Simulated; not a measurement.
# BaPb2N2 (model structure) sheet: optical absorption

Aim: how much light one layer of BaPb2N2 (model structure) absorbs, and at which energies. The structure is a model built here, which may or may not match a known phase.

Calculated with an electronic-structure code; DFT, PBE, plane-wave PAW, default files, scalar-relativistic, independent-particle optical response without local fields.

## (1) The starting structure

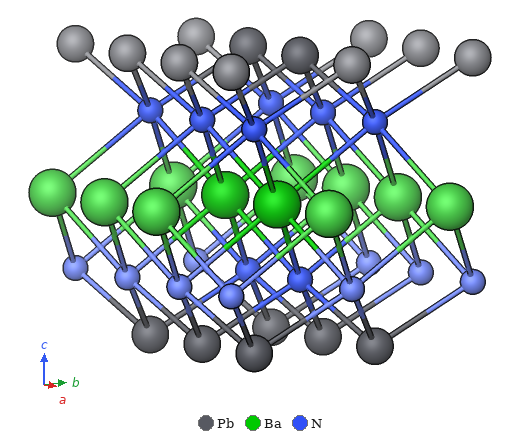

The cell as given, from the side, with the c axis up (lead dark grey, barium green, nitrogen blue). 2×1×1 cells are drawn. Some periodic images of atoms are drawn too.

The cell holds 5 atoms: 2 Pb, 1 Ba and 2 N. Its edges and angles: a = 3.685 Å, b = 3.685 Å, c = 35.747 Å, α = 90.0°, β = 90.0°, γ = 120.0°. All Sr replaced by Ba in a single layer of SrPb2N2. Vacuum lies along c. The height across the vacuum is the one that the program set for its solve, not the one typed.

## (2) Relaxation

Spectra hang on bond lengths, so the cell is first brought to its minimum.

This step: DFT, PBE, plane-wave PAW, default files, scalar-relativistic, relaxation.

File input.yaml:

```yaml
crystal:
  lattice:
    - [3.68494576, 0.0, 0.0]
    - [-1.84247289, 3.19125664, 0.0]
    - [0.0, 0.0, 21.80736046]
  atoms:
    - { symbol: Pb, position: [0.0, 0.0, 0.36303825] }
    - { symbol: Pb, position: [0.33333333, 0.66666667, 0.63696175] }
    - { symbol: Ba, position: [0.66666667, 0.33333333, 0.5] }
    - { symbol: "N", position: [0.0, 0.0, 0.57709812] }
    - { symbol: "N", position: [0.33333333, 0.66666667, 0.42290188] }
  periodic: [true, true, false]
kpoints:
  mp_grid: { grid: [8, 8, 1] }
scf:
  occupations: { method: fermi_dirac, width: 0.05 }
hamiltonian:
  xc: pbe
  pseudopotentials: { kind: paw }
output:
  forces: true
  stress: true
relax:
  f_tol: 0.02
  max_steps: 50
  cell: {}
```

Launch:

```console
$ dft run input.yaml --threads 4 --pin off --max-ram 8192MiB --backend cpu --events-out ev --progress --plain --runs-dir out
```

Numbers of over 12 decimals in the logs are rounded to 6 here.

Output:

```text
Warning: crystal.periodic: the lattice vector that does not repeat stood 0.000° off the slab's normal, 21.807 Å along it as the deck builds it. The run solves the slab on a vector along the normal, 35.747 Å long, with every atom where it was (on the deck's vector they left 15.83 Å outside them, and the widest stretch free of ions among them is 1.68 Å). A fractional position that the run reports is one of the run's ce [...]
crystal.periodic: the lattice vector that does not repeat stood 0.000° off the slab's normal, 21.807 Å along it as the deck builds it. The run solves the slab on a vector along the normal, 35.747 Å long, with every atom where it was (on the deck's vector they left 15.83 Å outside them, and the widest stretch free of ions among them is 1.68 Å). A fractional position that the run reports is one of the run's cell, which [...]
Engine: dft, x86_64-unknown-linux-gnu
Pseudopotentials: kind: paw
Pseudopotential: Pb, paw, valence charge 14, recommended cutoff 420 eV (normal), Pb.paw
Pseudopotential: Ba, paw, valence charge 10, recommended cutoff 420 eV (normal), Ba.paw
Pseudopotential: N, paw, valence charge 5, recommended cutoff 420 eV (normal), N.paw
Functional definition: PBE
  parameter kappa = 0.804
  parameter beta = 0.066725
  exchange = pbe_x(kappa = kappa, mu = beta*pi^2/3)
  correlation = pbe_c(beta = beta)
Crystal: 5 atoms, lattice volume = 420.372 Å³
Basis set: ecut = 420 eV, 8231 PW (Γ), exchange–correlation on 50×50×480 points (8 copies of the dense FFT grid, shifted against one another)
Bands: 29, of which v1, the nominal top of the filled ones, is band 24 counted from 1 (23 counted from 0)
Symmetry: 12 space group operations
Space group: P-3m1 (ITA 164), of the structure as read, at distance tolerance 7.5e-5 Å
k-points: 10 of 64
Non-local potential: Pb, projectors of the file, l = 0: 2, l = 1: 2, l = 2: 2, l = 3: 2
Non-local potential: Ba, projectors of the file, l = 0: 3, l = 1: 2, l = 2: 2, l = 3: 2
Non-local potential: N, projectors of the file, l = 0: 2, l = 1: 2, l = 2: 1
PAW form: soft (Blöchl's): semilocal exchange-correlation on the pseudo side does not see the compensation charge
PAW one-centre angular grid: Pb, 590 points (default); XC on 64 Gauss nodes
PAW one-centre angular grid: Ba, 194 points (default); XC on 64 Gauss nodes
PAW one-centre angular grid: N, 110 points (default); XC on 64 Gauss nodes
Initial density: superposition of atomic densities (neutral atoms: chi_scale 0, normalization atom), corrected by the library's trained network
Initial wavefunctions: pseudopotential atomic-orbital guess
Functional: x = pbe(κ = 0.804, μ = 0.219515), c = pbe(β = 0.066725)
SCF iter   1: F=—  HF=-30530.263785 eV  |F-HF|=—  |Δ(HF+E_count)|=         —  Δρ=2.66e-3  dr2=4.26e-2  ethr=1.77e-3  ⟨swp⟩=15.6  Hψ=2283  notcnv=0
preconditioner: auto → Resta (q_TF=auto, 1.900 Å⁻¹)  ε∞=1.8  [insulator: Δε(μ)=1.324 eV  Ē_g=13.749 eV  σ=0.050 eV  W_gap=1.00  n_scr=20 (ndim 8)  ℏωp=12.3 eV  f_vac=0.713  D(μ)=0.00/eV (n_scr^D=0)  ε∞_Penn≈1.8  vacuum switching on, ρ_ref=1.4e-2 e/Å³]
SCF iter   2: F=—  HF=-30530.269152 eV  |F-HF|=—  |Δ(HF+E_count)|=   5.37e-3  Δρ=2.93e-3  dr2=8.60e-2  ethr=8.87e-5  ⟨swp⟩=3.7  Hψ=754  notcnv=0  defer=5
SCF iter   3: F=—  HF=-30530.259685 eV  |F-HF|=—  |Δ(HF+E_count)|=   9.47e-3  Δρ=7.71e-4  dr2=5.35e-3  ethr=8.87e-5  ⟨swp⟩=3.2  Hψ=421  notcnv=0  defer=5
SCF iter   4: F=—  HF=-30530.259873 eV  |F-HF|=—  |Δ(HF+E_count)|=   1.88e-4  Δρ=2.60e-4  dr2=3.41e-4  ethr=1.11e-5  ⟨swp⟩=3.3  Hψ=468  notcnv=0  defer=5
SCF iter   5: F=—  HF=-30530.260056 eV  |F-HF|=—  |Δ(HF+E_count)|=   1.84e-4  Δρ=6.68e-5  dr2=1.87e-5  ethr=7.10e-7  ⟨swp⟩=3.8  Hψ=682  notcnv=0  defer=5
SCF iter   6: F=—  HF=-30530.260132 eV  |F-HF|=—  |Δ(HF+E_count)|=   7.53e-5  Δρ=3.90e-5  dr2=1.43e-5  ethr=3.89e-8  ⟨swp⟩=3.1  Hψ=656  notcnv=0  defer=5
SCF iter   7: F=—  HF=-30530.260129 eV  |F-HF|=—  |Δ(HF+E_count)|=   2.78e-6  Δρ=1.03e-5  dr2=1.02e-6  ethr=2.98e-8  ⟨swp⟩=3.3  Hψ=662  notcnv=0  defer=5
SCF iter   8: F=-30530.260129 eV  HF=-30530.260129 eV  |F-HF|=2.26e-8  |Δ(HF+E_count)|=   7.10e-8  Δρ=2.58e-6  dr2=4.70e-8  ethr=2.08e-10  ⟨swp⟩=5.7  Hψ=1852  notcnv=0
SCF 1 converged in 8 iterations: F = -30530.260129 eV  dr2 = 4.70e-8
  greatest PAW one-centre occupation: 0.979 electrons in one spin orbital (limit 2), on the Pb atom at site 1 (counted from 0), in its partial waves of l = 2
relax step   1: F+E_penalty+E_count = -30530.26012887 eV  Δ(F+E_penalty+E_count) = +0.000e0 eV  max|allowed force component| = 6.878e-1 eV/Å  Δτ_max = 0.0000 Å  P = +0.974 N/m  Ω = 420.372 Å³  fix = [c, alpha, beta]  reactions: c +0.000 N/m  (8 SCF iters, dr2 threshold 1.00e-7 eV, accepted)
Crystal: 5 atoms, lattice volume = 425.656 Å³
Basis set: ecut = 420 eV, 8327 PW (Γ), exchange–correlation on 50×50×480 points (8 copies of the dense FFT grid, shifted against one another)
Initial density: handed on by an earlier stage of this run
Initial wavefunctions: those handed on with the density
iter 1 solved again at ethr=1.99e-3 eV; its pass at ethr=3.10e-3 eV (dr2=9.53e-1 eV) is discarded
SCF iter   1: F=—  HF=-30530.480210 eV  |F-HF|=—  |Δ(HF+E_count)|=         —  Δρ=7.91e-3  dr2=9.50e-1  ethr=1.99e-3  ⟨swp⟩=1.9  Hψ=2198  notcnv=0
preconditioner: auto → Resta (q_TF=auto, 1.896 Å⁻¹)  ε∞=1.8  [insulator: Δε(μ)=0.982 eV  Ē_g=13.773 eV  σ=0.050 eV  W_gap=1.00  n_scr=20 (ndim 8)  ℏωp=12.2 eV  f_vac=0.706  D(μ)=0.00/eV (n_scr^D=0)  ε∞_Penn≈1.8  vacuum switching on, ρ_ref=1.4e-2 e/Å³]
SCF iter   2: F=—  HF=-30530.320570 eV  |F-HF|=—  |Δ(HF+E_count)|=   1.60e-1  Δρ=2.75e-3  dr2=2.94e-1  ethr=1.98e-3  ⟨swp⟩=5.2  Hψ=729  notcnv=0  defer=3
SCF iter   3: F=—  HF=-30530.272092 eV  |F-HF|=—  |Δ(HF+E_count)|=   4.85e-2  Δρ=2.57e-3  dr2=3.55e-2  ethr=6.13e-4  ⟨swp⟩=4.3  Hψ=653  notcnv=0  defer=4
SCF iter   4: F=—  HF=-30530.270501 eV  |F-HF|=—  |Δ(HF+E_count)|=   1.59e-3  Δρ=1.52e-3  dr2=1.21e-2  ethr=7.40e-5  ⟨swp⟩=2.8  Hψ=510  notcnv=0  defer=4
SCF iter   5: F=—  HF=-30530.269207 eV  |F-HF|=—  |Δ(HF+E_count)|=   1.29e-3  Δρ=5.99e-4  dr2=1.11e-3  ethr=2.52e-5  ⟨swp⟩=2.6  Hψ=448  notcnv=0  defer=4
SCF iter   6: F=—  HF=-30530.269257 eV  |F-HF|=—  |Δ(HF+E_count)|=   5.05e-5  Δρ=1.28e-4  dr2=1.64e-4  ethr=2.31e-6  ⟨swp⟩=2.9  Hψ=589  notcnv=0  defer=4
SCF iter   7: F=—  HF=-30530.269311 eV  |F-HF|=—  |Δ(HF+E_count)|=   5.39e-5  Δρ=2.45e-5  dr2=5.19e-6  ethr=3.42e-7  ⟨swp⟩=3.2  Hψ=583  notcnv=0  defer=4
SCF iter   8: F=-30530.269312 eV  HF=-30530.269312 eV  |F-HF|=5.27e-9  |Δ(HF+E_count)|=   1.13e-6  Δρ=4.86e-6  dr2=1.19e-7  ethr=1.04e-9  ⟨swp⟩=6.2  Hψ=1957  notcnv=0
SCF 2 converged in 8 iterations: F = -30530.269312 eV  dr2 = 1.19e-7
relax step   2: F+E_penalty+E_count = -30530.26931225 eV  Δ(F+E_penalty+E_count) = -9.183e-3 eV  max|allowed force component| = 6.843e-1 eV/Å  Δτ_max = 0.1946 Å  P = -0.487 N/m  Ω = 425.656 Å³  energy of the carried Pulay correction = -1.464e-3 eV  fix = [c, alpha, beta]  reactions: c -0.000 N/m  (8 SCF iters, dr2 threshold 5.00e-7 eV, accepted)
Crystal: 5 atoms, lattice volume = 419.192 Å³
Basis set: ecut = 420 eV, 8183 PW (Γ), exchange–correlation on 50×50×480 points (8 copies of the dense FFT grid, shifted against one another)
iter 1 solved again at ethr=3.46e-4 eV; its pass at ethr=3.10e-3 eV (dr2=1.66e-1 eV) is discarded
SCF iter   1: F=—  HF=-30530.348316 eV  |F-HF|=—  |Δ(HF+E_count)|=         —  Δρ=2.41e-3  dr2=1.79e-1  ethr=3.46e-4  ⟨swp⟩=2.0  Hψ=2194  notcnv=0
preconditioner: auto → Resta (q_TF=auto, 1.901 Å⁻¹)  ε∞=1.8  [insulator: Δε(μ)=1.366 eV  Ē_g=13.684 eV  σ=0.050 eV  W_gap=1.00  n_scr=20 (ndim 8)  ℏωp=12.3 eV  f_vac=0.705  D(μ)=0.00/eV (n_scr^D=0)  ε∞_Penn≈1.8  vacuum switching on, ρ_ref=1.4e-2 e/Å³]
SCF iter   2: F=—  HF=-30530.344851 eV  |F-HF|=—  |Δ(HF+E_count)|=   3.47e-3  Δρ=3.10e-3  dr2=2.27e-1  ethr=3.46e-4  ⟨swp⟩=4.7  Hψ=702  notcnv=0
SCF iter   3: F=—  HF=-30530.318945 eV  |F-HF|=—  |Δ(HF+E_count)|=   2.59e-2  Δρ=1.16e-3  dr2=1.04e-2  ethr=3.46e-4  ⟨swp⟩=3.9  Hψ=644  notcnv=0  defer=5
SCF iter   4: F=—  HF=-30530.317242 eV  |F-HF|=—  |Δ(HF+E_count)|=   1.70e-3  Δρ=4.64e-4  dr2=6.42e-4  ethr=2.17e-5  ⟨swp⟩=2.9  Hψ=511  notcnv=0  defer=5
SCF iter   5: F=—  HF=-30530.317218 eV  |F-HF|=—  |Δ(HF+E_count)|=   2.42e-5  Δρ=1.71e-4  dr2=7.62e-5  ethr=1.34e-6  ⟨swp⟩=3.3  Hψ=614  notcnv=0  defer=5
SCF iter   6: F=—  HF=-30530.317274 eV  |F-HF|=—  |Δ(HF+E_count)|=   5.59e-5  Δρ=5.61e-5  dr2=1.74e-5  ethr=1.59e-7  ⟨swp⟩=2.9  Hψ=529  notcnv=0  defer=5
SCF iter   7: F=—  HF=-30530.317272 eV  |F-HF|=—  |Δ(HF+E_count)|=   1.76e-6  Δρ=1.29e-5  dr2=8.70e-7  ethr=3.62e-8  ⟨swp⟩=3.4  Hψ=553  notcnv=0  defer=5
SCF iter   8: F=-30530.317272 eV  HF=-30530.317272 eV  |F-HF|=2.76e-9  |Δ(HF+E_count)|=   3.82e-8  Δρ=2.38e-6  dr2=2.46e-8  ethr=1.04e-9  ⟨swp⟩=7.5  Hψ=1503  notcnv=0
SCF 3 converged in 8 iterations: F = -30530.317272 eV  dr2 = 2.46e-8
relax step   3: F+E_penalty+E_count = -30530.31727219 eV  Δ(F+E_penalty+E_count) = -4.796e-2 eV  max|allowed force component| = 2.463e-1 eV/Å  Δτ_max = 0.0615 Å  P = -0.125 N/m  Ω = 419.192 Å³  energy of the carried Pulay correction = +3.292e-4 eV  fix = [c, alpha, beta]  reactions: c -0.000 N/m  (8 SCF iters, dr2 threshold 5.00e-7 eV, accepted)
[...]
relax step   4: F+E_penalty+E_count = -30530.32621638 eV  Δ(F+E_penalty+E_count) = -8.944e-3 eV  max|allowed force component| = 2.062e-2 eV/Å  Δτ_max = 0.0527 Å  P = -0.068 N/m  Ω = 422.256 Å³  energy of the carried Pulay correction = -5.241e-4 eV  fix = [c, alpha, beta]  reactions: c -0.000 N/m  (7 SCF iters, dr2 threshold 5.00e-7 eV, accepted)
[...]
relax step   5: F+E_penalty+E_count = -30530.32653138 eV  Δ(F+E_penalty+E_count) = -3.150e-4 eV  max|allowed force component| = 1.468e-3 eV/Å  Δτ_max = 0.0045 Å  P = -0.003 N/m  Ω = 421.585 Å³  energy of the carried Pulay correction = -3.377e-4 eV  fix = [c, alpha, beta]  reactions: c -0.000 N/m  (6 SCF iters, dr2 threshold 2.66e-8 eV, accepted)
Initial wavefunctions: pseudopotential atomic-orbital guess (no wavefunctions were taken with the density)
iter 1 solved again at ethr=1.09e-5 eV; its pass at ethr=3.10e-3 eV (dr2=5.23e-3 eV) is discarded
SCF iter   1: F=—  HF=-30530.326804 eV  |F-HF|=—  |Δ(HF+E_count)|=         —  Δρ=7.01e-6  dr2=8.73e-8  ethr=1.09e-5  ⟨swp⟩=3.9  Hψ=3307  notcnv=0
eigensolver tolerance schedule: the retry pair's looser diagonalisation over-reported the residual by 59886.40 of it (diagonalisation noise at an unbounded share of the residual, at the tolerance the schedule requests for it); recorded, not acted on — ethr = c·dr2/N_el stays at c = 1.0e-1
preconditioner: auto → Resta (q_TF=auto, 1.899 Å⁻¹)  ε∞=1.8  [insulator: Δε(μ)=1.246 eV  Ē_g=13.740 eV  σ=0.050 eV  W_gap=1.00  n_scr=20 (ndim 8)  ℏωp=12.3 eV  f_vac=0.708  D(μ)=0.00/eV (n_scr^D=0)  ε∞_Penn≈1.8  vacuum switching on, ρ_ref=1.4e-2 e/Å³]
SCF iter   2: F=—  HF=-30530.326867 eV  |F-HF|=—  |Δ(HF+E_count)|=   6.29e-5  Δρ=3.45e-6  dr2=5.51e-8  ethr=1.82e-10  ⟨swp⟩=6.6  Hψ=1417  notcnv=0
SCF iter   3: F=—  HF=-30530.326871 eV  |F-HF|=—  |Δ(HF+E_count)|=   4.04e-6  Δρ=2.37e-6  dr2=1.38e-8  ethr=1.15e-10  ⟨swp⟩=2.2  Hψ=354  notcnv=0
SCF iter   4: F=—  HF=-30530.326874 eV  |F-HF|=—  |Δ(HF+E_count)|=   3.54e-6  Δρ=1.73e-6  dr2=1.42e-8  ethr=2.87e-11  ⟨swp⟩=3.5  Hψ=632  notcnv=0
SCF iter   5: F=—  HF=-30530.326877 eV  |F-HF|=—  |Δ(HF+E_count)|=   2.61e-6  Δρ=6.42e-7  dr2=1.64e-9  ethr=2.87e-11  ⟨swp⟩=2.6  Hψ=388  notcnv=0
SCF iter   6: F=—  HF=-30530.326877 eV  |F-HF|=—  |Δ(HF+E_count)|=   5.07e-7  Δρ=2.15e-7  dr2=8.79e-11  ethr=3.43e-12  ⟨swp⟩=3.3  Hψ=531  notcnv=0
SCF iter   7: F=-30530.326878 eV  HF=-30530.326878 eV  |F-HF|=9.54e-9  |Δ(HF+E_count)|=   1.88e-7  Δρ=3.85e-8  dr2=3.91e-12  ethr=1.00e-12  ⟨swp⟩=8.6  Hψ=2208  notcnv=0
SCF 6 converged in 7 iterations: F = -30530.326878 eV  dr2 = 3.91e-12
relax step   6: F+E_penalty+E_count = -30530.32687765 eV  Δ(F+E_penalty+E_count) = -3.463e-4 eV  max|allowed force component| = 1.460e-3 eV/Å  Δτ_max = 0.0000 Å  P = +0.003 N/m  Ω = 421.585 Å³  fix = [c, alpha, beta]  reactions: c +0.000 N/m  stress off target by 2.73e-3 N/m on what of the cell is left free  SCF on the basis re-selected at this cell (its energy is not comparable with the rows above)  (7 SCF iters)
basis re-selected at this cell: Δ(F+E_penalty+E_count) = -3.463e-4 eV, ΔP = +0.006 N/m vs the last step (what re-selecting the basis moved, of the pressure what is left beyond the Pulay correction that the steps carried, after the strain that the cell walked since its last selection, with what the two solves' SCF thresholds leave and, on support functions, any second-order correction that the steps lacked; it is no m [...]
SCF converged after 7 iterations
Free energy (F): -30530.326878 eV
Harris-Foulkes:  -30530.326878 eV  (|F-HF|=9.54e-9)
Internal energy: -30530.326877 eV  (E = F + TS)
E sigma→0 (E₀):  -30530.326877 eV
Entropy (-TS):   -0.000000 eV (-0.000 meV/atom)
Fermi energy:    -3.783909 eV
--- Per-component energies (eV) ---
  E_band       = -744.997081
  E_kinetic    = 1001.399207
  E_local      = -109503.625377  (includes V_loc(G=0)·N_el)
  E_nonlocal   = 849.505748
  E_hartree    = 54101.766455
  E_xc         = -729.453571
  E_vxc        = -552.834230  (∫ρ·V_xc dr)
  E_paw        = -26290.947272  (= ΣΔE_a)
  E_vpaw       = -742.975859  (= ΣTr[D̂ρ^β])
  E_aug_tail   = 0.000265  (compensation charges beyond the density's cutoff)
  E_ewald      = 50041.027668
  E_smearing   = -0.000000  (= −TS)
  E_closure    = -0.000000  (closes the sum)
  Σ components = -30530.326878   (vs F -30530.326878, Δ=0.00e0)
--- Forces (eV/Å), atoms counted from 1 ---
  atom   1  Pb     0.00000000     0.00000000    -0.00146033
  atom   2  Pb    -0.00000000    -0.00000000     0.00146033
  atom   3  Ba     0.00000000    -0.00000000     0.00000000
  atom   4  N      0.00000000     0.00000000     0.00005851
  atom   5  N      0.00000000    -0.00000000    -0.00005851
  max |Σ_I F_I| component: 2.54e-17 eV/Å
--- 2D stress c σ (N/m, compression-positive) ---
        0.002725      -0.000000      -0.000000
       -0.000000       0.002725       0.000000
       -0.000000       0.000000       0.000000
  P = ½ c Tr σ = 0.0027 N/m
--- Relaxed structure (5 steps of the walk, 5 accepted, 1 SCFs on fresh bases) ---
  F+E_penalty+E_count = -30530.32687765 eV   max|allowed force component| = 1.460e-3 eV/Å   (the final SCF, on the basis selected at the relaxed cell)
  cell:  # Å, volume = 421.5849 Å³
    - [3.690259, 5.7818268694948946e-9, 0]
    - [-1.845129, 3.195858, 0]
    - [0, 0, 35.747097]
  atoms:
    - { symbol: Pb, position: [-6.502588392820724e-17, -3.56672814577187e-17, 0.219737] }
    - { symbol: Pb, position: [0.333333, 0.666667, 0.390308] }
    - { symbol: Ba, position: [0.666667, 0.333333, 0.305023] }
    - { symbol: N, position: [-6.430412719927202e-17, -3.934685224791663e-17, 0.355080] }
    - { symbol: N, position: [0.333333, 0.666667, 0.254965] }
```

The job ended after 20 s (4 threads of Intel Xeon Platinum 8259CL at 2.50GHz (Skylake/Cascade Lake), shared host; peak memory 0.9 GiB).

With the open boundary the program solves in a cell lengthened to 35.7 Å along the normal; volumes below are of that cell.

Step by step:

| step | energy less that of the first step (eV) | largest force component (eV/Å) | volume (Å³) |
| --- | --- | --- | --- |
| 1 | 0.0000 | 0.6878 | 420.37 |
| 2 | -0.0092 | 0.6843 | 425.66 |
| 3 | -0.0571 | 0.2463 | 419.19 |
| 4 | -0.0661 | 0.0206 | 422.26 |
| 5 | -0.0664 | 0.0015 | 421.58 |
| 6* | -0.0667 | 0.0015 | 421.58 |

Relaxation steps marked * repeat the geometry before them on a plane-wave basis chosen anew for their cell, so energy and pressure can jump there.

Forces are held to the 12 operations that the run works with; a distortion that breaks them can't arise in this run.

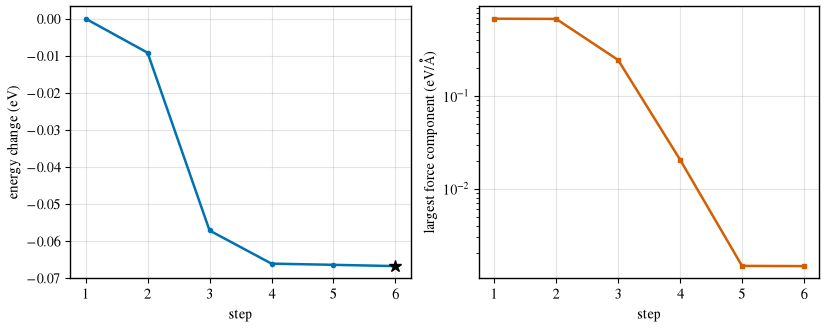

Energy and largest force along the relaxation. Stars mark steps on a basis chosen anew.

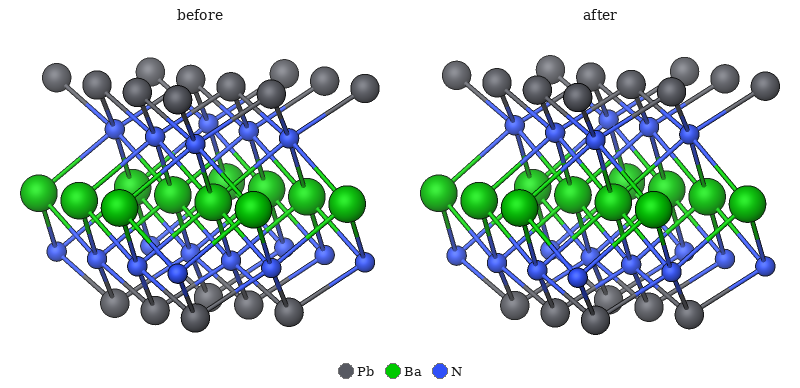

The structure before and after the relaxation, drawn at the same scale.

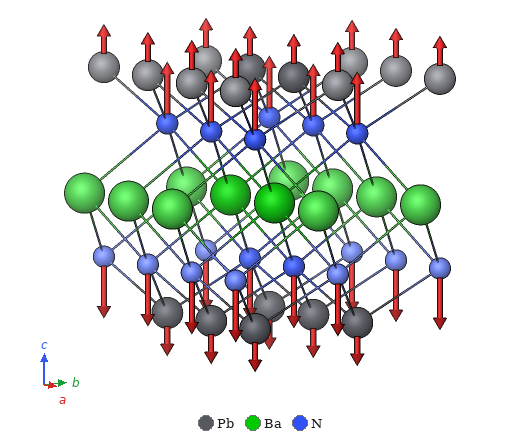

Displacements in the relaxation, exaggerated, measured against the changing cell; the longest in the cell stands for 0.11 Å. 2×1×1 cells are drawn. Some periodic images of atoms are drawn too.

| cell as run | before | after | change |
| --- | --- | --- | --- |
| a (Å) | 3.685 | 3.690 | +0.1 % |
| b (Å) | 3.685 | 3.690 | +0.1 % |

The atoms that moved most (Å, along periodic axes as changes of fractional coordinates times the final cell, across vacuum about the mean position):

| atom | dx | dy | dz | length |
| --- | --- | --- | --- | --- |
| N5 | 0.000 | 0.000 | -0.108 | 0.108 |
| N4 | 0.000 | 0.000 | 0.108 | 0.108 |
| Pb2 | 0.000 | 0.000 | 0.062 | 0.062 |
| Pb1 | 0.000 | 0.000 | -0.062 | 0.062 |

Final coordinates:

```cif
data_structure
_symmetry_space_group_name_H-M 'P 1'
_symmetry_Int_Tables_number 1
_cell_length_a 3.6903
_cell_length_b 3.6903
_cell_length_c 35.7471
_cell_angle_alpha 90.000
_cell_angle_beta 90.000
_cell_angle_gamma 120.000
_cell_volume 421.58
loop_
_atom_site_label
_atom_site_type_symbol
_atom_site_fract_x
_atom_site_fract_y
_atom_site_fract_z
_atom_site_occupancy
Pb1 Pb 0.00000 0.00000 0.21974 1
Pb2 Pb 0.33333 0.66667 0.39031 1
Ba3 Ba 0.66667 0.33333 0.30502 1
N4 N 0.00000 0.00000 0.35508 1
N5 N 0.33333 0.66667 0.25497 1
```

The relaxation ends with a largest force component of 0.0015 eV/Å.

[end of part 1 of 2]

[Logs are printed without paths, hosts, clocks, repeated set-up lines and the standing remarks that a program may print on its own settings, such as how far it seeks lower states.]

[Hosts, paths, dates, database ids (printed as entryN), source tags and the programs' standing remarks are cut or masked in the printed files.]
